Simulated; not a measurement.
# CH₆MoN₂O₂: one molecule under many settings, part 2 of 2

Gaussian basis; the settings change from run to run.

## Step 6: CAM-B3LYP/x2c-TZVPPall

This run has unrestricted orbitals, the search for lower states set to full.

File in.yaml:

```yaml
crystal:
  periodic: [false, false, false]
  atoms:
    - {symbol: C, position_ang: [0.002585, -2.003073, -0.772487]}
    - {symbol: N, position_ang: [0.253113, -0.707009, -0.248256]}
    - {symbol: Mo, position_ang: [-0.149728, 0.966649, -0.097783]}
    - {symbol: N, position_ang: [-0.463952, 1.234449, 1.795000]}
    - {symbol: O, position_ang: [-1.538655, 1.325757, -0.983068]}
    - {symbol: O, position_ang: [1.296847, 2.022838, -0.715805]}
    - {symbol: H, position_ang: [-0.889298, -2.021678, -1.408611]}
    - {symbol: H, position_ang: [-0.139970, -2.713523, 0.048954]}
    - {symbol: H, position_ang: [0.861308, -2.346446, -1.359064]}
    - {symbol: H, position_ang: [-0.265789, 0.559928, 2.515909]}
    - {symbol: H, position_ang: [-1.053535, 1.978672, 2.137977]}
    - {symbol: H, position_ang: [2.164173, 1.648236, -0.878765]}
basis:
  gaussian: {orbitals: x2c-TZVPPall}
magnetization: {spin_polarized: true, initial_magnetization: 0}
hamiltonian: {xc: {name: CAM-B3LYP}}
scf: {lower_state_search: full}
output: {forces: true}
```

Launch:

```console
dft run in.yaml --threads 4 --pin off --events-out ev --progress --plain --max-ram 11315MiB
```

Log:

```text
Functional definition: CAM-B3LYP
  name "CAM-B3LYP"
  cite "Yanai, Tew & Handy, Chem. Phys. Lett. 393, 51 (2004) doi:10.1016/j.cplett.2004.06.011"
  cite "Iikura, Tsuneda, Yanai & Hirao, J. Chem. Phys. 115, 3540 (2001) doi:10.1063/1.1383587"
  cite "Becke, Phys. Rev. A 38, 3098 (1988) doi:10.1103/PhysRevA.38.3098"
  cite "Lee, Yang & Parr, Phys. Rev. B 37, 785 (1988) doi:10.1103/PhysRevB.37.785"
  cite "Vosko, Wilk & Nusair, Can. J. Phys. 58, 1200 (1980) doi:10.1139/p80-159"
  parameter alpha = 0.19
  parameter beta = 0.46
  parameter omega = 0.33/bohr
  parameter ac = 0.81
  # Exact exchange under (alpha + beta erf(omega r))/r, Becke's under what is left of 1/r.
  exchange = (1 - alpha - beta)*b88_x + beta*b88_x_sr(omega) + alpha*exact_x + beta*exact_x_lr(omega)
  correlation = (1 - ac)*vwn5_c + ac*lyp_c
1755 factors; their error is unknown
397 factors; integrals over basis functions are off by at most 6.8e-5 eV
mean field evaluation 1: about -118366.1859 eV, gradient 8.3e1 eV
mean field evaluation 2: about -118252.4320 eV, gradient 2.1e2 eV
mean field evaluation 4: about -118387.9872 eV, gradient 1.6e1 eV
mean field evaluation 8: about -118388.7859 eV, gradient 1.7e-1 eV
mean field evaluation 16: about -118388.9049 eV, gradient 4.5e-3 eV
mean field evaluation 32: about -118362.3605 eV, gradient 6.8e1 eV
mean field evaluation 64: about -118388.9048 eV, gradient 4.9e-2 eV
mean field evaluation 96: about -118388.9049 eV, gradient 2.0e-2 eV
mean field evaluation 128: about -118388.9049 eV, gradient 2.9e-3 eV
mean field evaluation 160: about -118388.9049 eV, gradient 3.2e-3 eV
mean field -118388.90486397 eV, -4350.7120068691 hartree, gradient 1.3e-5 eV, S^2 0.000000; 4 other end points of the search recorded, 0 dependent functions left out
the calculation of the forces begins
reference -118388.90503145 eV, -4350.7120130236 hartree; 42, 42 occupied and 276, 276 virtual orbitals, 1755 factors
Total energy: -118388.90503145 eV, -4350.7120130236 hartree
Relativity: scalar
Atom 0 at     0.002585    -2.003073    -0.772487 Å, force    -0.027827    -0.317733    -0.096287 eV/Å
Atom 1 at     0.253113    -0.707009    -0.248256 Å, force    -0.019380     0.326090     0.051939 eV/Å
Atom 2 at    -0.149728     0.966649    -0.097783 Å, force    -0.121742    -0.224701    -0.172031 eV/Å
Atom 3 at    -0.463952     1.234449     1.795000 Å, force    -0.054913     0.036930     0.160303 eV/Å
Atom 4 at    -1.538655     1.325757    -0.983068 Å, force     0.076304    -0.015237     0.055128 eV/Å
Atom 5 at     1.296847     2.022838    -0.715805 Å, force     0.126028     0.017118    -0.027115 eV/Å
Atom 6 at    -0.889298    -2.021678    -1.408611 Å, force     0.088960     0.008314     0.062680 eV/Å
Atom 7 at    -0.139970    -2.713523     0.048954 Å, force     0.010490     0.070240    -0.087923 eV/Å
Atom 8 at     0.861308    -2.346446    -1.359064 Å, force    -0.092489     0.036137     0.057323 eV/Å
Atom 9 at    -0.265789     0.559928     2.515909 Å, force    -0.005170     0.035793    -0.007918 eV/Å
Atom 10 at    -1.053535     1.978672     2.137977 Å, force     0.027388    -0.025072     0.010315 eV/Å
Atom 11 at     2.164173     1.648236    -0.878765 Å, force    -0.007649     0.052120    -0.006414 eV/Å
Dipole moment:     0.341815    -0.490144     0.407812 e Å
```

Run time: 77 s. Hardware: 4 threads of Arm Neoverse V1, shared host; peak memory 2.2 GiB.

Largest force 0.333 eV/Å, dipole 3.47 D, ⟨S²⟩ 0.000.

## Step 7: wB97/STO-3G

Set apart from the defaults: coordinates scaled by 1.05, a grid of angular degree 11, high accuracy, the search for lower states set to light.

File in.yaml:

```yaml
crystal:
  periodic: [false, false, false]
  atoms:
    - {symbol: C, position_ang: [0.002714, -2.103226, -0.811111]}
    - {symbol: N, position_ang: [0.265769, -0.742359, -0.260669]}
    - {symbol: Mo, position_ang: [-0.157215, 1.014981, -0.102672]}
    - {symbol: N, position_ang: [-0.487150, 1.296171, 1.884750]}
    - {symbol: O, position_ang: [-1.615587, 1.392045, -1.032221]}
    - {symbol: O, position_ang: [1.361689, 2.123980, -0.751595]}
    - {symbol: H, position_ang: [-0.933763, -2.122762, -1.479042]}
    - {symbol: H, position_ang: [-0.146969, -2.849199, 0.051402]}
    - {symbol: H, position_ang: [0.904373, -2.463769, -1.427017]}
    - {symbol: H, position_ang: [-0.279078, 0.587925, 2.641704]}
    - {symbol: H, position_ang: [-1.106212, 2.077605, 2.244876]}
    - {symbol: H, position_ang: [2.272382, 1.730648, -0.922703]}
basis:
  gaussian: {orbitals: STO-3G, final_grid: {core_spheres: 5, valence_spheres: 4, degree: 11}}
hamiltonian: {xc: {name: wB97}}
accuracy: high
scf: {lower_state_search: light}
output: {forces: true}
```

Launched as before.

Log:

```text
Functional definition: wB97
  name "wB97"
  cite "Chai & Head-Gordon, J. Chem. Phys. 128, 084106 (2008) doi:10.1063/1.2834918"
  cite "Becke, J. Chem. Phys. 107, 8554 (1997) doi:10.1063/1.475007"
  parameter omega = 0.4/bohr
  parameter cx1 = 1.13116
  parameter cx2 = -2.74915
  parameter cx3 = 12.0900
  parameter cx4 = -5.71642
  parameter css1 = -2.55352
  parameter css2 = 11.8926
  parameter css3 = -26.9452
  parameter css4 = 17.0927
  parameter cos1 = 3.99051
  parameter cos2 = -17.0066
  parameter cos3 = 1.07292
  parameter cos4 = 8.88211
  # The coefficients of nought are those of the uniform gas.
  exchange = spin_sum(e_x_unif_sr(omega)*poly(b97_u_x, 1, cx1, cx2, cx3, cx4)) + exact_x_lr(omega)
  correlation = spin_sum(e_c_pw_same_spin*poly(b97_u_same, 1, css1, css2, css3, css4))
      + integral(e_c_pw_opposite_spin*poly(b97_u_opposite, 1, cos1, cos2, cos3, cos4))
1279 factors; integrals over basis functions are off by at most 4.1e-9 eV
425 factors; integrals over basis functions are off by at most 2.1e-9 eV
mean field evaluation 1: about -115244.5481 eV, gradient 7.4e1 eV
mean field evaluation 2: about -115147.2650 eV, gradient 2.2e2 eV
mean field evaluation 4: about -115259.9052 eV, gradient 1.2e1 eV
mean field evaluation 8: about -115260.2787 eV, gradient 1.2e-1 eV
mean field evaluation 16: about -115260.1521 eV, gradient 2.6e-4 eV
mean field -115260.15205983 eV, -4235.7324620615 hartree, gradient 9.2e-8 eV, S^2 0.000000; 0 other end points of the search recorded, 0 dependent functions left out
the calculation of the forces begins
reference -115260.15205928 eV, -4235.7324620415 hartree; 42, 42 occupied and 16, 16 virtual orbitals, 1279 factors
Total energy: -115260.15205928 eV, -4235.7324620415 hartree
Atom 0 at     0.002714    -2.103226    -0.811111 Å, force    -0.245657    -0.858258    -0.305403 eV/Å
Atom 1 at     0.265769    -0.742359    -0.260669 Å, force    -1.504096     5.918912     0.328366 eV/Å
Atom 2 at    -0.157215     1.014981    -0.102672 Å, force    -1.575898    -3.166327    -2.189725 eV/Å
Atom 3 at    -0.487150     1.296171     1.884750 Å, force     0.427037    -0.001243    -2.925515 eV/Å
Atom 4 at    -1.615587     1.392045    -1.032221 Å, force     6.367278    -1.290671     3.853128 eV/Å
Atom 5 at     1.361689     2.123980    -0.751595 Å, force    -3.814257    -1.239919     1.223192 eV/Å
Atom 6 at    -0.933763    -2.122762    -1.479042 Å, force     1.335390    -0.052778     0.919090 eV/Å
Atom 7 at    -0.146969    -2.849199     0.051402 Å, force     0.168598     1.050879    -1.233115 eV/Å
Atom 8 at     0.904373    -2.463769    -1.427017 Å, force    -1.296798     0.557196     0.808618 eV/Å
Atom 9 at    -0.279078     0.587925     2.641704 Å, force    -0.345105     0.821798    -0.566127 eV/Å
Atom 10 at    -1.106212     2.077605     2.244876 Å, force     0.533091    -0.996222    -0.106472 eV/Å
Atom 11 at     2.272382     1.730648    -0.922703 Å, force    -0.049582    -0.743367     0.193964 eV/Å
Dipole moment:     0.162424    -0.253222     0.189911 e Å
```

Wall time 2 s (4 threads of Arm Neoverse V1, shared host).

Largest force 7.553 eV/Å, dipole 1.71 D.

## Step 8: r2SCAN0/x2c-TZVPPall

Set apart from the defaults: multiplicity 3, D4 dispersion, relativity set to none.

File in.yaml:

```yaml
crystal:
  periodic: [false, false, false]
  atoms:
    - {symbol: C, position_ang: [0.002585, -2.003073, -0.772487]}
    - {symbol: N, position_ang: [0.253113, -0.707009, -0.248256]}
    - {symbol: Mo, position_ang: [-0.149728, 0.966649, -0.097783]}
    - {symbol: N, position_ang: [-0.463952, 1.234449, 1.795000]}
    - {symbol: O, position_ang: [-1.538655, 1.325757, -0.983068]}
    - {symbol: O, position_ang: [1.296847, 2.022838, -0.715805]}
    - {symbol: H, position_ang: [-0.889298, -2.021678, -1.408611]}
    - {symbol: H, position_ang: [-0.139970, -2.713523, 0.048954]}
    - {symbol: H, position_ang: [0.861308, -2.346446, -1.359064]}
    - {symbol: H, position_ang: [-0.265789, 0.559928, 2.515909]}
    - {symbol: H, position_ang: [-1.053535, 1.978672, 2.137977]}
    - {symbol: H, position_ang: [2.164173, 1.648236, -0.878765]}
basis:
  gaussian: {orbitals: x2c-TZVPPall}
magnetization: {spin_polarized: true, initial_magnetization: 2}
hamiltonian: {xc: {name: r2SCAN0}, dispersion: d4, pseudopotentials: {relativity: none}}
```

Launched as before.

Log:

```text
Functional definition: r2SCAN0
  name "r2SCAN0"
  cite "Bursch, Neugebauer, Ehlert & Grimme, J. Chem. Phys. 156, 134105 (2022) doi:10.1063/5.0086040"
  cite "Furness, Kaplan, Ning, Perdew & Sun, J. Phys. Chem. Lett. 11, 8208 (2020) doi:10.1021/acs.jpclett.0c02405"
  cite "Furness, Kaplan, Ning, Perdew & Sun, J. Phys. Chem. Lett. 11, 9248 (2020) doi:10.1021/acs.jpclett.0c03077"
  parent r2scan
  parameter a = 0.25
  parameter k0 = 0.174
  parameter k1 = 0.065
  parameter a1 = 4.9479
  exchange = (1 - a)*r2scan_x(k0 = k0, k1 = k1, a1 = a1) + a*exact_x
  correlation = r2scan_c
1827 factors; their error is unknown
mean field evaluation 1: about -115248.2622 eV, gradient 6.8e1 eV
mean field evaluation 2: about -115194.7813 eV, gradient 1.5e2 eV
mean field evaluation 4: about -115263.3204 eV, gradient 1.4e1 eV
mean field evaluation 8: about -115264.0326 eV, gradient 4.6e-1 eV
mean field evaluation 16: about -115264.0491 eV, gradient 9.1e-2 eV
mean field evaluation 32: about -115264.2151 eV, gradient 3.7e-3 eV
mean field evaluation 64: about -115264.1290 eV, gradient 3.3e-1 eV
mean field -115264.21504565 eV, -4235.8817740366 hartree, gradient 8.2e-6 eV, S^2 2.020784; 4 other end points of the search recorded, 0 dependent functions left out
reference -115264.21506994 eV, -4235.8817749294 hartree; 43, 41 occupied and 275, 277 virtual orbitals, 1827 factors
WARN: the results are in doubt because the basis set is contracted for relativity, which is off
Total energy: -115264.30353628 eV, -4235.8850260073 hartree
In doubt: the basis set is contracted for relativity, which is off
```

Run time: 1.7 min. Hardware: 4 threads of Arm Neoverse V1, shared host; peak memory 2.4 GiB.

⟨S²⟩ 2.021. The log holds a warning on this run.

## Step 9: The runs in one table

| level | charge | multiplicity | geometry | functions | energy (eV) | time |
| --- | --- | --- | --- | --- | --- | --- |
| RPBE/def2-TZVPD | 0 | 1 | relaxed | 285 | -10075.374 | 3.6 s |
| PBE0/def2-TZVPD | 0 | 1 | relaxed | 285 | -10062.494 | 22 s |
| B97/cc-pVTZ-DK | 0 | 1 | relaxed | 311 | -118377.241 | 92 s |
| PBE0/def2-mTZVPP | 0 | 1 | relaxed | 178 | -10061.631 | 3.5 s |
| CAM-B3LYP/x2c-TZVPPall | 0 | 1 | relaxed | 318 | -118388.905 | 77 s |
| wB97/STO-3G | 0 | 1 | scaled | 58 | -115260.152 | 2 s |
| r2SCAN0/x2c-TZVPPall | 0 | 3 | relaxed | 318 | -115264.304 | 1.7 min |

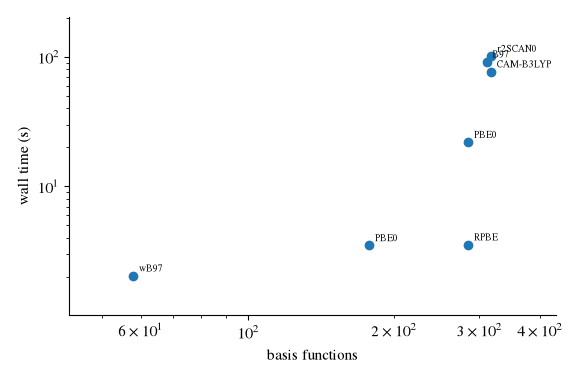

Wall time against the number of basis functions (shared host).

## Step 10: Results

The summary covers parts 1 to 2.

| quantity | value |
| --- | --- |
| runs | 7 |
| quickest | wB97/STO-3G, 2 s |
| slowest | r2SCAN0/x2c-TZVPPall, 1.7 min |
| spread of total energies, same state and geometry | 108327.3 eV |
| dipole, same state and geometry | 3.35 to 3.47 D |

In words: r2SCAN0/x2c-TZVPPall took 50 times as long as wB97/STO-3G. The jobs differ in tasks and options as well as level. Total energies at one charge and spin differ by 108327 eV between levels, so only differences within one level mean anything. Some of these runs are scalar-relativistic and others not, which shifts the totals of all-electron atoms past neon by several eV an atom and more; core potentials, where a basis has them, take the core out of the total altogether. At the PBE0-D4/def2-TZVP geometry and in the same state, the sound runs without point charges leave forces up to 0.99 eV/Å (PBE0/def2-mTZVPP), against 7.6 eV/Å where the atoms were moved. At that geometry and state the dipole changes by 4 % between the lowest and highest value.
